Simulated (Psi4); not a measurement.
**C3H3NO (isoxazole) at TPSSh/def2-SVP**

Aim: the energy change on altering one bond length of C3H3NO (isoxazole) at TPSSh/def2-SVP, from 2 runs. 

Program for the calculation: Psi4 1.11.

2 further runs of the same task are left out: 2 set aside as unsound or not needed.

**What was measured.**

NIST CCCBDB quotes, for the gas: dipole moment 2.9 D.

The results are compared with them further down.

**1. The structure to begin with**

C3H3NO: 8 atoms, total charge 0, spin state singlet. As SMILES, `c1cnoc1`. The shape is that of a PBE0-D4/def2-TZVP optimisation.

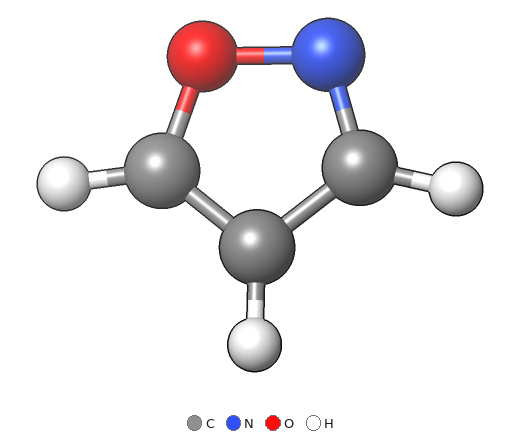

Viewed from a chosen angle; carbon grey, nitrogen blue, oxygen red, hydrogen white.

**2. The energy at TPSSh/def2-SVP**

calc.py reads:

```python
import psi4

psi4.set_memory(2200000000)
psi4.set_num_threads(1)
psi4.set_output_file('c3h3no.out', False)

mol = psi4.geometry("""
0 1
C     -0.448560     0.323920     0.550530
C      0.930390     0.004240     0.565420
N      1.319760    -0.531700    -0.555820
O      0.201800    -0.582400    -1.350410
C     -0.833500    -0.073710    -0.683040
H     -1.046700     0.771910     1.325180
H      1.652480     0.146850     1.356160
H     -1.775670    -0.059120    -1.208020
symmetry c1
no_reorient
no_com
""")

options = {'puream': True, 'e_convergence': 1e-09, 'd_convergence': 1e-08, 'scf_type': 'pk', 'dft_radial_points': 99, 'dft_spherical_points': 590}
psi4.set_options(options)

energy_value, wavefunction = psi4.energy("tpssh/def2-SVP", molecule=mol, return_wfn=True)
psi4.oeprop(wavefunction, "MULLIKEN_CHARGES", "QUADRUPOLE", "MAYER_INDICES")
print(f'tpssh/def2-SVP energy: {energy_value:.10f} Eh')
```

Started as:

```
$ python calc.py
```

c3h3no.out:

```text
[...]
  Running in c1 symmetry.
[...]
  Nuclear repulsion =  163.234937886491196
[...]
  Multiplicity = 1
[...]
  Nalpha       = 18
  Nbeta        = 18
[...]
    Number of basis functions: 85
[...]
   @RKS iter   1:  -245.65085785157464    3.02597e-02   7.32579e-03 ADIIS/DIIS
[...]
   @RKS iter  12:  -245.86834025691573   -1.13687e-12   2.40245e-09 DIIS
[...]
    Orbital Energies [Eh]
    ---------------------
    Doubly Occupied:
       1A    -19.152351     2A    -14.302725     3A    -10.195453
       4A    -10.162583     5A    -10.140841     6A     -1.126784
       7A     -0.843830     8A     -0.775926     9A     -0.613345
      10A     -0.575689    11A     -0.532162    12A     -0.462274
      13A     -0.443897    14A     -0.407718    15A     -0.377183
      16A     -0.295597    17A     -0.287780    18A     -0.263042
[...]
  @RKS Final Energy:  -245.86834025691573
   => Energetics <=
    Nuclear Repulsion Energy =            163.2349378864911955
    One-Electron Energy =                -655.9064634802776936
    Two-Electron Energy =                 276.5301566411472436
    DFT Exchange-Correlation Energy =     -29.7269713042764536
    Empirical Dispersion Energy =           0.0000000000000000
    VV10 Nonlocal Energy =                  0.0000000000000000
    Total Energy =                       -245.8683402569157010
[...]
 Multipole Moments:
 ------------------------------------------------------------------------------------
     Multipole            Electronic (a.u.)      Nuclear  (a.u.)        Total (a.u.)
 ------------------------------------------------------------------------------------
 L = 1.  Multiply by 2.5417464519 to convert [e a0] to [Debye]
 Dipole X            :        -15.1374427           14.3105369           -0.8269058
 Dipole Y            :         11.7717658          -11.3284546            0.4433112
 Dipole Z            :         20.7014818          -20.0750142            0.6264676
 Magnitude           :                                                    1.1281665
 L = 2.  Multiply by 1.3450342976 to convert [e a0^2] to [Debye ang]
 Quadrupole XX       :       -128.0530265          107.3703112          -20.6827153
 Quadrupole XY       :         25.0893868          -24.2548427            0.8345442
[...]
  Mulliken Charges: (a.u.)
   Center  Symbol    Alpha    Beta     Spin     Total
       1     C     3.06578  3.06578  0.00000 -0.13157
       2     C     2.96858  2.96858  0.00000  0.06283
       3     N     3.52627  3.52627  0.00000 -0.05255
       4     O     4.09691  4.09691  0.00000 -0.19383
       5     C     2.90391  2.90391  0.00000  0.19219
       6     H     0.48306  0.48306  0.00000  0.03388
       7     H     0.48020  0.48020  0.00000  0.03960
       8     H     0.47528  0.47528  0.00000  0.04945
   Total alpha = 18.00000, Total beta = 18.00000, Total charge = -0.00000
[...]
```

Standard output:

```text
tpssh/def2-SVP energy: -245.8683402569 Eh
```

Wall time 63 s (1 thread of AMD EPYC 7R43 (Zen 3), shared host); peak memory 1.5 GiB.

**3. The distorted shape: energy and gradient at TPSSh/def2-SVP**

input.inp reads:

```
memory 2200 MB

molecule geom {
  0 1
  C     -1.026220     0.209834    -0.082049
  C      0.352730    -0.109846    -0.067159
  N      0.742100    -0.645786    -1.188399
  O     -0.375860    -0.696486    -1.982989
  C     -1.411160    -0.187796    -1.315619
  H     -1.624360     0.657824     0.692601
  H      1.652480     0.146850     1.356160
  H     -2.353330    -0.173206    -1.840599
  symmetry c1
  no_reorient
  no_com
}

set globals {
  basis                def2-SVP
  puream               true
  e_convergence        1e-09
  d_convergence        1e-08
  scf_type             pk
  dft_radial_points    99
  dft_spherical_points 590
}

e, wfn = gradient('tpssh', return_wfn=True)
```

Started as:

```
$ psi4 -n 1 input.inp input.out
```

input.out:

```text
[...]
  Running in c1 symmetry.
[...]
  Nuclear repulsion =  160.535845562174643
[...]
  Multiplicity = 1
[...]
  Nalpha       = 18
  Nbeta        = 18
[...]
    Number of basis functions: 85
[...]
   @RKS iter   1:  -245.41152561815187    7.85456e-02   8.14077e-03 ADIIS/DIIS
[...]
   @RKS iter  13:  -245.73341641741314   -1.82752e-11   4.54372e-09 DIIS
[...]
    Orbital Energies [Eh]
    ---------------------
    Doubly Occupied:
       1A    -19.163623     2A    -14.312002     3A    -10.207172
       4A    -10.204732     5A    -10.153110     6A     -1.137194
       7A     -0.849702     8A     -0.785116     9A     -0.615708
      10A     -0.567609    11A     -0.520503    12A     -0.470865
      13A     -0.442856    14A     -0.391749    15A     -0.323199
      16A     -0.302673    17A     -0.290422    18A     -0.270586
[...]
  @RKS Final Energy:  -245.73341641741314
   => Energetics <=
    Nuclear Repulsion Energy =            160.5358455621746430
    One-Electron Energy =                -650.2531231788378818
    Two-Electron Energy =                 273.5435347149010568
    DFT Exchange-Correlation Energy =     -29.5596735156509780
    Empirical Dispersion Energy =           0.0000000000000000
    VV10 Nonlocal Energy =                  0.0000000000000000
    Total Energy =                       -245.7334164174131672
[...]
 Multipole Moments:
 ------------------------------------------------------------------------------------
     Multipole            Electronic (a.u.)      Nuclear  (a.u.)        Total (a.u.)
 ------------------------------------------------------------------------------------
 L = 1.  Multiply by 2.5417464519 to convert [e a0] to [Debye]
 Dipole X            :         22.9310226          -23.8961349           -0.9651123
 Dipole Y            :         19.2918076          -18.8741499            0.4176577
 Dipole Z            :         62.3933368          -61.9140514            0.4792854
 Magnitude           :                                                    1.1556791
[...]
  -Total Gradient:
     Atom            X                  Y                   Z
    ------   -----------------  -----------------  -----------------
       1       -0.000061987911    -0.007546550085    -0.019100966040
       2       -0.047627563435    -0.004783760978    -0.040483355961
       3       -0.022201028170     0.000995917592    -0.010721280919
       4       -0.001208050048     0.003697219823     0.008609481712
       5        0.006384332878    -0.000094932745     0.003582884117
       6        0.003874018216    -0.002935510320    -0.005104114065
       7        0.054783738340     0.010868690991     0.060117722071
       8        0.006057299276    -0.000200935310     0.003100433843
[...]
```

Wall time 73 s (1 thread of AMD EPYC 7R43 (Zen 3), shared host); peak memory 1.5 GiB.

**4. Results**

At TPSSh/def2-SVP:

| quantity | value |
| --- | --- |
| first shape: total energy | -245.86834 Eh |
| first shape: dipole moment | 2.87 D |
| first shape: HOMO energy | -7.16 eV |
| first shape: LUMO energy | -0.81 eV |
| first shape: HOMO–LUMO gap | 6.34 eV |
| distorted shape: total energy | -245.73342 Eh |
| distorted shape: dipole moment | 2.94 D |
| distorted shape: HOMO energy | -7.36 eV |
| distorted shape: LUMO energy | -3.04 eV |
| distorted shape: HOMO–LUMO gap | 4.33 eV |
| distorted shape: largest force on an atom | 4.220 eV/Å |
| energy change with the C2–H7 bond stretched from 1.080 to 1.944 Å | 3.671 eV |

What this shows: With the C2–H7 bond stretched from 1.080 to 1.944 Å the energy rises by 3.67 eV (354 kJ/mol). The first shape isn't relaxed at this level, so the change isn't measured from a minimum. A restricted reference can't describe the breaking bond well at this length. Mulliken charges (first shape) run from -0.19 on O4 to +0.19 on C5; they depend strongly on the basis. Experiment gives 2.90 D for the dipole moment (NIST CCCBDB), so the computed value is 0.03 D (1.1 %) too low.
